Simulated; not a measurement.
## Run report: BiPt, single-point calculation

The run: single-point calculation of BiPt (P6₃/mmc, 4 atoms in the cell). Method and program: DFT PBEsol, scalar-relativistic, plane waves, PAW, no spin polarisation.

The structure derives from an entry of the Crystallography Open Database. Figures and captions count atoms from 1; the log counts them from 0 in places.

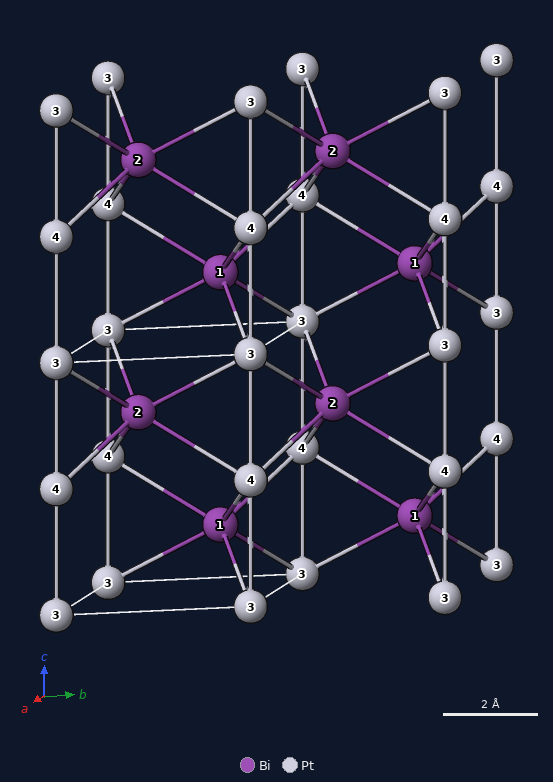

Fig. 1: The structure as given in the input (ball-and-stick view of the cell of the calculation, repeated 1 × 2 × 2, seen slightly off an axis; atoms are numbered from 1 in the order of the input). Near neighbours in the crystal (not all of them lie inside the picture): Bi has 6 Pt at 2.84 Å; Pt has 6 Bi at 2.84 Å and 2 Pt at 2.75 Å.

## Input file
```yaml
crystal:
  lattice:
    - [4.315, 0.0, 0.0]
    - [-2.1575, 3.7368996173, 0.0]
    - [0.0, 0.0, 5.49]
  atoms:
    - { symbol: Bi, position: [0.3333333333, 0.6666666667, 0.25] }
    - { symbol: Bi, position: [0.6666666667, 0.3333333333, 0.75] }
    - { symbol: Pt, position: [0.0, 0.0, 0.0] }
    - { symbol: Pt, position: [0.0, 0.0, 0.5] }
basis:
  ecutwfc: 420
  fft_grid_basis: typed
kpoints:
  mp_grid: { grid: [9, 9, 6] }
hamiltonian:
  xc: pbesol
  pseudopotentials: { kind: paw }
scf:
  occupations: { method: gaussian, width: 0.05 }
output:
  forces: true
  stress: true
  eigenvalues: true
  bader: true
  write_density: true
  volumetric_format: npy
```

Run on 1 thread of Arm Neoverse V2, 112 GiB of memory available, shared host.

Command:
```bash
dft run input.yaml --threads 1 --pin off --max-ram 2560MiB --backend cpu --events-out ev --progress --plain --runs-dir out
```

## Log
```
Engine: dft, aarch64-unknown-linux-gnu
Pseudopotentials: kind: paw
Pseudopotential: Bi, paw, valence charge 15, recommended cutoff 420 eV (normal), Bi.paw
Pseudopotential: Pt, paw, valence charge 18, recommended cutoff 420 eV (normal), Pt.paw
Functional definition: PBEsol
  exchange = pbesol_x
  correlation = pbesol_c
Crystal: 4 atoms, lattice volume = 88.525 Å³
Basis set: ecut = 420 eV, 1753 PW (Γ), exchange–correlation on 60×60×80 points (8 copies of the dense FFT grid, shifted against one another)
Bands: 40, of which v1, the nominal top of the filled ones, is band 33 counted from 1 (32 counted from 0)
Symmetry: 24 space group operations
Space group: P63/mmc (ITA 194), of the structure as read, at distance tolerance 4.5e-5 Å
k-points: 48 of 486
Non-local potential: Bi, projectors of the file, l = 0: 2, l = 1: 2, l = 2: 2, l = 3: 2
Non-local potential: Pt, projectors of the file, l = 0: 3, l = 1: 2, l = 2: 2, l = 3: 1
PAW form: soft (Blöchl's): semilocal exchange-correlation on the pseudo side does not see the compensation charge
PAW frozen core: Bi, regenerated for the run's functional, and the local potential with it (the file was generated under x = pbe(κ = 0.804, μ = 0.2195149727645171), c = pbe(β = 0.06672455060314922))
PAW frozen core: Pt, regenerated for the run's functional, and the local potential with it (the file was generated under x = pbe(κ = 0.804, μ = 0.2195149727645171), c = pbe(β = 0.06672455060314922))
PAW one-centre angular grid: Bi, 590 points (default); XC on 64 Gauss nodes
PAW one-centre angular grid: Pt, 590 points (default); XC on 64 Gauss nodes
Initial density: superposition of atomic densities (neutral atoms: chi_scale 0, normalization atom), corrected by the library's trained network
Initial wavefunctions: pseudopotential atomic-orbital guess
Functional: x = pbesol(κ = 0.804, μ = 0.12345679012345678), c = pbesol(β = 0.046)
SCF iter   1: F=—  HF=-49252.676307 eV  |F-HF|=—  |Δ(HF+E_count)|=         —  Δρ=6.00e-3  dr2=4.12e-2  ethr=1.77e-3  ⟨swp⟩=6.4  Hψ=7545  notcnv=0  defer=8
preconditioner: auto → LDOS  [insulator: Δε(μ)=0.049 eV  Ē_g=15.884 eV  σ=0.050 eV  W_gap=0.51  n_scr=22 (ndim 8)  ℏωp=27.9 eV  f_vac=0.017  D(μ)=2.39/eV (n_scr^D=20)  ε∞_Penn≈4.1  β→1.0]
SCF iter   2: F=—  HF=-49252.670885 eV  |F-HF|=—  |Δ(HF+E_count)|=   5.42e-3  Δρ=2.95e-3  dr2=6.75e-3  ethr=6.24e-5  ⟨swp⟩=2.1  Hψ=3266  notcnv=0  defer=97
SCF iter   3: F=—  HF=-49252.669060 eV  |F-HF|=—  |Δ(HF+E_count)|=   1.83e-3  Δρ=6.92e-4  dr2=5.12e-4  ethr=1.02e-5  ⟨swp⟩=2.0  Hψ=3349  notcnv=0  defer=97
SCF iter   4: F=—  HF=-49252.668952 eV  |F-HF|=—  |Δ(HF+E_count)|=   1.07e-4  Δρ=1.26e-4  dr2=1.74e-5  ethr=7.75e-7  ⟨swp⟩=2.0  Hψ=2342  notcnv=0  defer=97
SCF iter   5: F=—  HF=-49252.668965 eV  |F-HF|=—  |Δ(HF+E_count)|=   1.28e-5  Δρ=1.73e-5  dr2=2.75e-7  ethr=2.63e-8  ⟨swp⟩=2.0  Hψ=2284  notcnv=0  defer=97
SCF iter   6: F=-49252.668965 eV  HF=-49252.668965 eV  |F-HF|=2.60e-9  |Δ(HF+E_count)|=   4.40e-8  Δρ=2.78e-6  dr2=2.83e-9  ethr=1.52e-10  ⟨swp⟩=9.9  Hψ=9422  notcnv=0
SCF 1 converged in 6 iterations: F = -49252.668965 eV  dr2 = 2.83e-9
  greatest PAW one-centre occupation: 1.000 electrons in one spin orbital (limit 2), on the Pt atom at site 3 (counted from 0), in its partial waves of l = 0
```

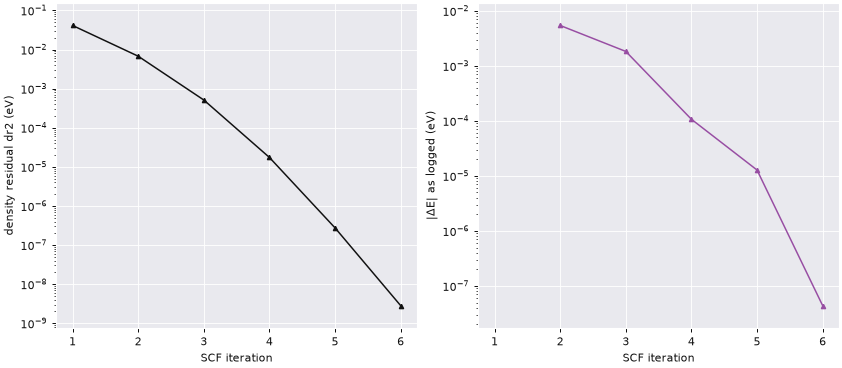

Fig. 2: Convergence of the self-consistent field: density residual dr2 and size of the energy change against the SCF iteration. The residual falls at every step.

```
SCF converged after 6 iterations
Free energy (F): -49252.668965 eV
Harris-Foulkes:  -49252.668965 eV  (|F-HF|=2.60e-9)
Internal energy: -49252.665330 eV  (E = F + TS)
E sigma→0 (E₀):  -49252.667148 eV
Entropy (-TS):   -0.003635 eV (-0.909 meV/atom)
Fermi energy:    16.148297 eV
--- Per-component energies (eV) ---
  E_band       = -551.748830
  E_kinetic    = 1889.106549
  E_local      = -6811.679616  (includes V_loc(G=0)·N_el)
  E_nonlocal   = 1533.986006
  E_hartree    = 2447.752995
  E_xc         = -822.827811
  E_vxc        = -895.472036  (∫ρ·V_xc dr)
  E_paw        = -39656.089251  (= ΣΔE_a)
  E_vpaw       = -1163.196007  (= ΣTr[D̂ρ^β])
  E_aug_tail   = -0.000554  (compensation charges beyond the density's cutoff)
  E_ewald      = -7833.667115
  E_core_change = 0.753467  (= ΣΔE_core)
  E_smearing   = -0.003635  (= −TS)
  E_closure    = -0.000000  (closes the sum)
  Σ components = -49252.668965   (vs F -49252.668965, Δ=0.00e0)
--- Forces (eV/Å), atoms counted from 1 ---
  atom   1  Bi     0.00000000    -0.00000000     0.00000000
  atom   2  Bi    -0.00000000     0.00000000    -0.00000000
  atom   3  Pt    -0.00000000     0.00000000     0.00000000
  atom   4  Pt     0.00000000     0.00000000     0.00000000
  max |Σ_I F_I| component: 4.63e-18 eV/Å
--- Stress (GPa, compression-positive) ---
        2.960936       0.000000       0.000000
        0.000000       2.960936       0.000000
        0.000000       0.000000       1.873927
  P = ⅓ Tr σ = 2.5986 GPa (25.986 kbar)
--- Band table (eV; the first three rows and the last of 48) ---
  k-point 0: bands = ["-82.2315", "-82.2183", "-36.6600", "-36.4278", "-36.4278", "-36.4004", "-36.4004", "-36.3756", "-6.7891", "-6.7891", "-6.7508", "-6.7508", "-6.7396", "-6.7388", "-6.7388", "-6.7146", "-6.6931", "-6.6931", "2.7469", "5.9241", "9.8684", "10.6524", "10.7499", "10.7499", "12.1797", "12.1797", "13.1758", "13.1758", "14.4403", "14.4403", "16.4397", "16.4397", "17.2233", "18.1188", "18.4061", "19.0717", "19.7127", "19.7127", "21.8823", "21.8823"]
  k-point 1: bands = ["-82.2306", "-82.2192", "-36.6412", "-36.4260", "-36.4260", "-36.4022", "-36.4022", "-36.3950", "-6.7862", "-6.7862", "-6.7530", "-6.7530", "-6.7376", "-6.7362", "-6.7362", "-6.7160", "-6.6966", "-6.6966", "2.8817", "5.5167", "10.4006", "10.8705", "10.8705", "10.8790", "12.2779", "12.2779", "12.9574", "12.9574", "14.0929", "14.0929", "16.3090", "16.9136", "16.9136", "17.0585", "19.1589", "19.6109", "19.6109", "19.8101", "21.9457", "21.9457"]
  k-point 2: bands = ["-82.2282", "-82.2216", "-36.5898", "-36.4476", "-36.4210", "-36.4210", "-36.4073", "-36.4073", "-6.7784", "-6.7784", "-6.7592", "-6.7592", "-6.7326", "-6.7287", "-6.7287", "-6.7201", "-6.7059", "-6.7059", "3.2775", "4.7039", "11.2210", "11.2210", "11.4961", "11.4965", "12.4039", "12.4039", "12.5601", "12.5601", "13.5196", "13.5196", "14.9946", "15.5807", "17.8015", "17.8015", "19.2726", "19.2726", "20.2911", "20.5209", "21.8801", "22.1336"]
  k-point 47: bands = ["-82.2249", "-82.2249", "-36.5188", "-36.5188", "-36.4151", "-36.4151", "-36.4147", "-36.4147", "-6.7614", "-6.7614", "-6.7476", "-6.7476", "-6.7356", "-6.7356", "-6.7333", "-6.7333", "-6.6965", "-6.6965", "4.8936", "4.8936", "10.7570", "10.7570", "10.8388", "10.8388", "12.1767", "12.1767", "12.8553", "12.8553", "13.0973", "13.0973", "14.0616", "14.0616", "14.6270", "14.6270", "20.8025", "20.8025", "21.9303", "21.9303", "22.2925", "22.2925"]
--- Bader charges: 4 sites ---
  site symbol  charge [e]  shift [e]
     0     Bi      0.7114     0.0000
     1     Bi      0.7114     0.0000
     2     Pt     -0.7114     0.0000
     3     Pt     -0.7114     0.0000
  estimated error of the sums over rays = 4.0e-4 e
```

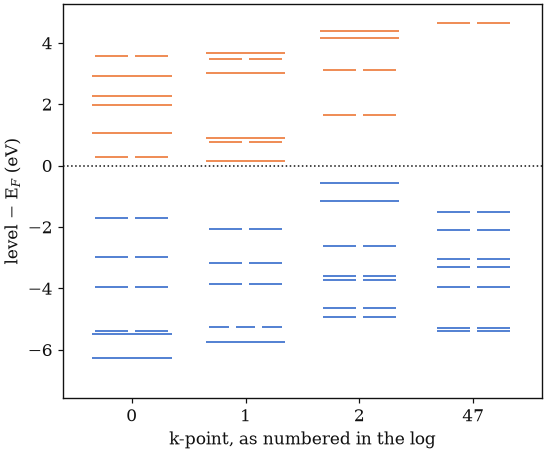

Fig. 3: Kohn–Sham levels near the Fermi level (dotted) at the few k-points that the log prints; levels within 0.02 eV of each other stand side by side. The system is metallic on the full mesh.

## Key numbers

| quantity | value |
| --- | --- |
| outcome | converged |
| space group (tolerance 0.01 Å) | P6₃/mmc (194) |
| electrons treated | 66 |
| free energy | −49252.6690 eV |
| Fermi energy | 16.148 eV |
| gap on the k-point mesh | none (metallic) |
| pressure | 2.60 GPa |
| largest force (length of the vector) | under 0.001 eV/Å |
| wall time | 26 s |
| peak memory | 0.41 GiB |

## Remarks

Spin–orbit coupling is left out, which matters for Bi and Pt.
